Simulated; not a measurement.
## Li_i (7-fold void) in Li3VO4 (Pmn2_1): charge-transition levels and formation energies

Aim: at which Fermi levels does Li_i (7-fold void) in Li3VO4 (Pmn2_1) change its charge? The model is a cell of 64 host atoms with 1 Li put in.

Main program and level: unnamed code; place-levels on PBEsol runs: charge-transition levels and formation energies with image-charge correction and potential alignment at the atomic sites.

**1. The structure**

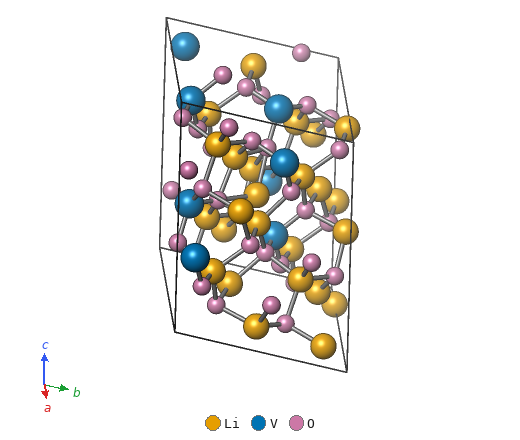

The starting structure, seen slightly off an axis (lithium orange, vanadium blue, oxygen pink). Bonds to atoms that aren't drawn are left out. Some periodic images of atoms are drawn too.

The cell holds 65 atoms: 25 Li, 8 V and 32 O. Its edges and angles: a = 9.648 Å, b = 9.648 Å, c = 9.648 Å, α = 98.7°, β = 111.7°, γ = 118.7°. It derives from Li3VO4 (space group Pmn2_1). Nearest the centre at fractional (0.656, 0.388, 0.268): Li65 at 0.00 Å, O37 at 2.05 Å, Li4 at 2.06 Å, Li15 at 2.06 Å, O47 at 2.07 Å, O51 at 2.07 Å, Li23 at 2.08 Å, V28 at 2.27 Å.

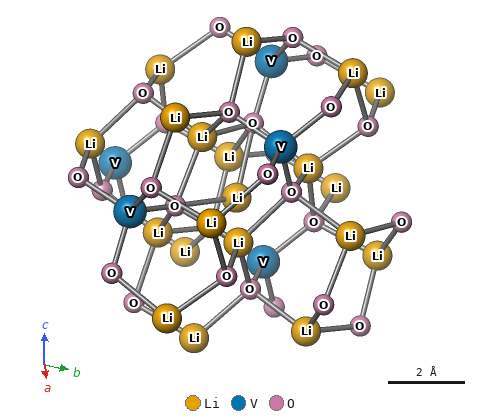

The atoms within 5 Å of the centre.

Screening for the image-charge correction: ε∞ = (3.25, 3.13, 3.33), ε0 = (6.65, 6.29, 7.70), from a response run on this crystal (DFPT, PBEsol) at that run's own cell.

The cell's shortest repeat is 9.6 Å.

**2. What was run first**

Levels follow from differences of total energies between charge states, each relaxed by itself.

Each atom starts 0.05 Å or so off its site in a random direction: a symmetric start keeps its symmetry, and would miss off-centre moves and Jahn–Teller distortions. Forces are taken at one point at (¼, ¼, ¼). The cell holds 1 electron more than the neutral one, with a uniform background that keeps it neutral on the whole.

The sampling was tested on the host first: at the k-points planned (1x1x1 shifted 0.25 0.25 0.25) its energy lies -0.001 eV an atom from the dense-mesh value, under the bound of 0.02 eV set for this test; that bounds the host's error, not the defect's.

One state's input; the others differ in charge, spin, start and seed, and in occupations where the table says so.

Contents of qm1.relax_smeared/input.yaml:

```yaml
crystal:
  lattice:
    - [-6.28601216, 5.41796067, 4.92165736]
    - [6.28601216, -5.41796067, 4.92165736]
    - [6.28601216, 5.41796067, -4.92165736]
  atoms:
    - { symbol: Li, position: [0.33914451, 0.12883353, 0.45779915] }
    - { symbol: Li, position: [0.33914451, 0.62883353, 0.95779915] }
[... 1 atom line left out ...]
    - { symbol: Li, position: [0.83914451, 0.62883353, 0.45779915] }
    - { symbol: Li, position: [0.42103438, 0.38134536, 0.29220085] }
[... 3 atom lines left out ...]
    - { symbol: Li, position: [0.42103438, 0.12883353, 0.03968902] }
[... 5 atom lines left out ...]
    - { symbol: Li, position: [0.83914451, 0.38134536, 0.21031098] }
[... 7 atom lines left out ...]
    - { symbol: Li, position: [0.67205696, 0.25533765, 0.41671931] }
[... 2 atom lines left out ...]
    - { symbol: V, position: [0.08546854, 0.50052658, 0.58494196] }
[... 1 atom line left out ...]
    - { symbol: V, position: [0.58546854, 0.50052658, 0.08494196] }
[... 2 atom lines left out ...]
    - { symbol: V, position: [0.66558462, 0.00052658, 0.16505804] }
    - { symbol: V, position: [0.66558462, 0.50052658, 0.66505804] }
    - { symbol: O, position: [0.21519257, 0.1676592, 0.27234663] }
[... 2 atom lines left out ...]
    - { symbol: O, position: [0.71519257, 0.6676592, 0.27234663] }
    - { symbol: O, position: [0.41314872, 0.32682811, 0.08632061] }
[... 1 atom line left out ...]
    - { symbol: O, position: [0.91314872, 0.32682811, 0.58632061] }
[... 2 atom lines left out ...]
    - { symbol: O, position: [0.21519257, 0.94284594, 0.04753337] }
    - { symbol: O, position: [0.71519257, 0.44284594, 0.04753337] }
[... 3 atom lines left out ...]
    - { symbol: O, position: [0.64531257, 0.44284594, 0.47765337] }
[... 3 atom lines left out ...]
    - { symbol: O, position: [0.64531257, 0.1676592, 0.20246663] }
[... 5 atom lines left out ...]
    - { symbol: O, position: [0.48901763, 0.05452162, 0.43449601] }
[... 2 atom lines left out ...]
    - { symbol: O, position: [0.98901763, 0.55452162, 0.43449601] }
[... 4 atom lines left out ...]
    - { symbol: Li, position: [0.655866, 0.388351, 0.267515] }
  host:
    repeats: [1, 1, 1]
    atoms:
      - { symbol: Li, position: [0.33914451, 0.12883353, 0.45779915] }
      - { symbol: Li, position: [0.33914451, 0.62883353, 0.95779915] }
      # ... 62 more atoms of the perfect host
total_charge: -1
basis:
  ecutwfc: 420
  xc_grid: 2
hamiltonian:
  xc: pbesol
kpoints:
  mp_grid: { grid: [1, 1, 1], shift: [0.25, 0.25, 0.25] }
scf:
  occupations: { method: fermi_dirac, width: 0.01 }
  max_iter: 80
output:
  forces: true
  charged_corrections:
    epsilon: [3.25, 3.13, 3.33]
    static_epsilon: [6.65, 6.29, 7.7]
    defect_position: [0.655866, 0.388351, 0.267515]
relax:
  f_tol: 0.02
  max_steps: 80
  random_displacement: { amplitude: 0.05, seed: 7269 }
checkpoint:
  write: "../qm1.relax_smeared.run"
  compress: false
  write_wavefunctions: true
  write_every: 100000
```

Command:

```sh
$ dft run input.yaml --threads 4 --pin off --max-ram 7536MiB --backend cpu --events-out ev --progress --plain --runs-dir out
```

The relaxed structure is kept and the sampling changed to a 2×2×2 shifted mesh.

The run of this state that the levels use, under PBEsol:

Contents of qm1.point/input.yaml:

```yaml
crystal:
  checkpoint: "../qm1.relax_smeared.run"
  host: checkpoint
total_charge: -1
basis:
  ecutwfc: 420
  xc_grid: 2
hamiltonian:
  xc: pbesol
kpoints:
  mp_grid: { grid: [2, 2, 2], shift: [0.5, 0.5, 0.5] }
scf:
  occupations: { method: fermi_dirac, width: 0.01 }
  max_iter: 80
output:
  forces: true
  eigenvalues: true
  charged_corrections:
    epsilon: [3.25, 3.13, 3.33]
    static_epsilon: [6.65, 6.29, 7.7]
    defect_position: [0.655866, 0.388351, 0.267515]
  eigenstates: { localisation: true }
  populations: true
  band_densities: [{ bands: [v1, v1] }, { bands: [c1, c1] }]
  write_density: true
  write_potential: true
  volumetric_format: npy
checkpoint:
  read: "../qm1.relax_smeared.run"
  write: "../qm1.point.run"
  compress: false
  write_wavefunctions: false
  write_every: 100000
```

Relaxations under PBEsol at one point at (¼, ¼, ¼); times on 4 threads of Arm Neoverse V1, shared host:

```csv
charge,moment (μB),occupations,outcome,steps,largest displacement against the far atoms (Å),time
−1,0,fixed,not converged,-,-,38 s
−1,0,fermi-dirac,converged,7,0.30,1.7 min
0,1,fixed,converged,6,0.30,4.7 min
+1,0,fixed,converged,6,0.32,52 s
−1,2,fixed,converged,7,0.30,6 min
```

Single points under PBEsol at a 2×2×2 shifted mesh; times on 4 threads of Arm Neoverse V1, shared host:

| charge | moment (μB) | occupations | outcome | time |
| --- | --- | --- | --- | --- |
| −1 | 0 | fermi-dirac | converged | 83 s |
| 0 | 1 | fermi-dirac | converged | 3.2 min |
| +1 | 0 | fermi-dirac | converged | 46 s |
| −1 | 2 | fermi-dirac | converged | 4.4 min |

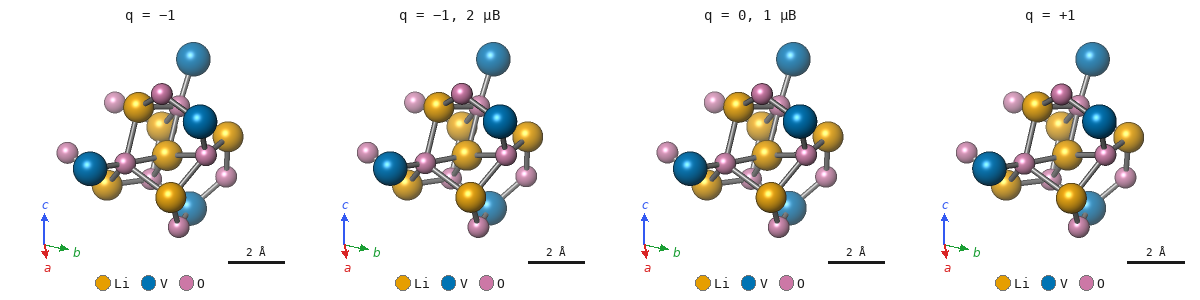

The structures near the centre after relaxation with PBEsol, by charge.

Distances (Å) from Li65 to the nearest atoms after relaxation with PBEsol:

```
charge  moment (μB)      1.      2.      3.      4.       5.       6.
    −1            0  O 1.88  O 1.88  O 2.06  O 2.17  Li 2.22  Li 2.27
    −1            2  O 1.88  O 1.88  O 2.03  O 2.20  Li 2.22  Li 2.27
     0            1  O 1.88  O 1.88  O 2.05  O 2.20  Li 2.22  Li 2.28
    +1            0  O 1.89  O 1.89  O 2.13  O 2.13  Li 2.22  Li 2.27
```

**3. place-levels, PBEsol**

A charged cell interacts with its images and the background, and its potential has another zero than the host's. place-levels removes the first by a point-charge model, screened by the static dielectric constant since the ions have relaxed around the charge, and the second by comparing potentials at atoms far from the defect.

The host is a run of the defect-free crystal in the same cutoffs, grids and k-points, so that basis and sampling errors cancel in part in the differences. Its band edges come from a run of the primitive cell that searches the zone for them. Chemical potentials are energies per atom of Li (bcc), run with the same functional and cutoff.

Contents of levels.point.yaml:

```yaml
host:
  run: host.point.run
  levels_from: { run: edges.point.run }
states: [qm1.point.run, q0_M1.point.run, qp1.point.run, qm1_M2.point.run]
geometry_from:
  qm1.point.run: qm1.relax_smeared.run
  q0_M1.point.run: q0_M1.relax.run
  qp1.point.run: qp1.relax.run
  qm1_M2.point.run: qm1_M2.relax.run
  host.point.run: host.relax.run
chemical_potentials:
  Li:
    energy: -202.99658
    dataset: "<sha256 of the dataset>"
epsilon: [3.25, 3.13, 3.33]
static_epsilon: [6.65, 6.29, 7.7]
vertical:
  - { from: qm1.point.run, to: qm1.point_neutral.run }
  - { from: qp1.point.run, to: qp1.point_neutral.run }
  - { from: qm1_M2.point.run, to: qm1_M2.point_neutral.run }
```

Command:

```sh
$ dft place-levels levels.point.yaml -- --threads 4 --pin off --max-ram 7536MiB
```

Numbers of over 12 decimals in the logs are rounded to 6 here.

The log of the run:

```text
[... repeated set-up lines and file paths are left out, and long positions are rounded to six places ...]
(+1/0) 3.766 eV above the valence edge, 0.288 eV under the conduction edge
(0/-1) 4.058 eV above the valence edge (+4.195 eV without the band-filling correction), in the conduction band
formation energy of charge +1: -3.330 eV with the Fermi level at the valence edge
formation energy of charge 0: +0.435 eV with the Fermi level at the valence edge
formation energy of charge -1: +4.493 eV with the Fermi level at the valence edge
vertical -1 to 0: no energy, since no alignment is typed
  the change from vertical[0].from (qm1.point.run) to vertical[0].to (qm1.point_neutral.run): by its potential at epsilon [3.25, 3.13, 3.33] it stands at 0.130 0.015 0.578, with an rms radius of about 5.6 Å (2.9 3.1 3.7 Å across the planes of the cell's [...]
vertical +1 to 0: no energy, since no alignment is typed
  the change from vertical[1].from (qp1.point.run) to vertical[1].to (qp1.point_neutral.run): by its potential at epsilon [3.25, 3.13, 3.33] it stands at 0.636 0.491 0.103, with an rms radius of about 4.6 Å (2.2 2.3 3.2 Å across the planes of the cell's [...]
vertical -1 to 0: no energy, since no alignment is typed
  the change from vertical[2].from (qm1_M2.point.run) to vertical[2].to (qm1_M2.point_neutral.run): by its potential at epsilon [3.25, 3.13, 3.33] it stands at 0.648 0.478 0.534, with an rms radius of about 5.7 Å (2.8 3.1 4.0 Å across the planes of the cell's [...]
  edges by pbesol of host.levels_from (edges.point.run), its mesh sampled to repeats of 27.09 Å (the valence edge +0.048 eV and the conduction edge -0.022 eV from those of the host's own run), gap 4.054 eV; the host is sampled to repeats of 19.69 Å
  the defect's cells are sampled to repeats of 19.69 Å, like sampling
  charge +1: -46182.7404 eV with its correction of +0.337 eV, at epsilon [6.65, 6.29, 7.7], aligned at sites: -0.0086 eV, mean over 16 atomic sites at or beyond 4.82 Å from the defect at [0.6559, 0.3884, 0.2675], with -0.048945 for the charge's moments and [...]
  charge 0: +0.000 eV for its dipole among its images, +0.022 omitted
  states[1] (q0_M1.point.run): levels filled in part (TS 0.011 eV): its energy is of no whole electron's
  charge -1: -46168.5791 eV with its correction of +0.043 eV, at epsilon [6.65, 6.29, 7.7], aligned at sites: +0.3027 eV, mean over 16 atomic sites at or beyond 4.82 Å from the defect at [0.6559, 0.3884, 0.2675], with -0.006161 for the charge's moments and [...]
  states[3] (qm1_M2.point.run): levels filled in part (TS 0.017 eV): its energy is of no whole electron's
  charge -1: states[0] (qm1.point.run) stands 0.130 eV higher, with a moment of 0.00 μB against 2.00
  states[0] (qm1.point.run): levels filled in part (TS 0.038 eV): its energy is of no whole electron's
  of states[2] (qp1.point.run): it parts from the run at its places by a charge that spreads by about 3.2 Å along one vector (1.4 Å or more is wide), by its potential at epsilon [3.25, 3.13, 3.33], taken for that of held ions (one typed too small widens it), [...]
  of states[1] (q0_M1.point.run): its displacements don't fall off away from the defect: farther atoms stand 0.06 Å off the host's places. [...]
  of states[3] (qm1_M2.point.run): it parts from the run at its places by a charge that spreads by about 4 Å along one vector (1.4 Å or more is wide), by its potential at epsilon [3.25, 3.13, 3.33], taken for that of held ions (one typed too small widens it), [...]
  of states[0] (qm1.point.run): it parts from the run at its places by a charge that spreads by about 3.7 Å along one vector (1.4 Å or more is wide), by its potential at epsilon [3.25, 3.13, 3.33], taken for that of held ions (one typed too small widens it), [...]
  vertical[0].from (qm1.point.run): levels filled in part (TS 0.038 eV): its energy is of no whole electron's
  of vertical[0].from (qm1.point.run): its displacements don't fall off away from the defect: farther atoms stand 0.058 Å off the host's places. [...]
  vertical[0].to (qm1.point_neutral.run): levels filled in part (TS 0.015 eV): its energy is of no whole electron's
  of vertical[0].to (qm1.point_neutral.run): its displacements don't fall off away from the defect: farther atoms stand 0.058 Å off the host's places. [...]
  of vertical[1].from (qp1.point.run): its displacements don't fall off away from the defect: farther atoms stand 0.057 Å off the host's places. [...]
  vertical[1].to (qp1.point_neutral.run): levels filled in part (TS 0.017 eV): its energy is of no whole electron's
  of vertical[1].to (qp1.point_neutral.run): its displacements don't fall off away from the defect: farther atoms stand 0.057 Å off the host's places. [...]
  vertical[2].from (qm1_M2.point.run): levels filled in part (TS 0.017 eV): its energy is of no whole electron's
  of vertical[2].from (qm1_M2.point.run): 3 of its atoms bear a moment where their sites in the host bear none, a quarter or more of an element's: the host was run without spin, so run it with spin; [...]
  vertical[2].to (qm1_M2.point_neutral.run): levels filled in part (TS 0.013 eV): its energy is of no whole electron's
  of vertical[2].to (qm1_M2.point_neutral.run): its displacements don't fall off away from the defect: farther atoms stand 0.061 Å off the host's places. [...]
```

Wall time 0.46 s (4 threads of Arm Neoverse V1, shared host).

Under PBEsol the gap is 4.05 eV, (+1/0) 3.77, (0/−1) 4.06 (with band filling) eV.

(Continued in part 2 of 2.)

[Logs are printed without paths, hosts, clocks, repeated set-up lines and the standing remarks that a program may print on its own settings, such as how far it seeks lower states.]

[Hosts, paths, dates, database ids (printed as entryN), source tags and the programs' standing remarks are cut or masked in the printed files.]

[Where a table of states has a column of steps, it counts the stored structures, which are thinned; the runs took as many ionic steps or more.]

[A defect's name tells the site on which it was built; relaxed atoms can leave that site.]

[For some hosts the program warned that the k-mesh of the response run may be too coarse for force constants and the static dielectric constant; such warnings are not shown here.]
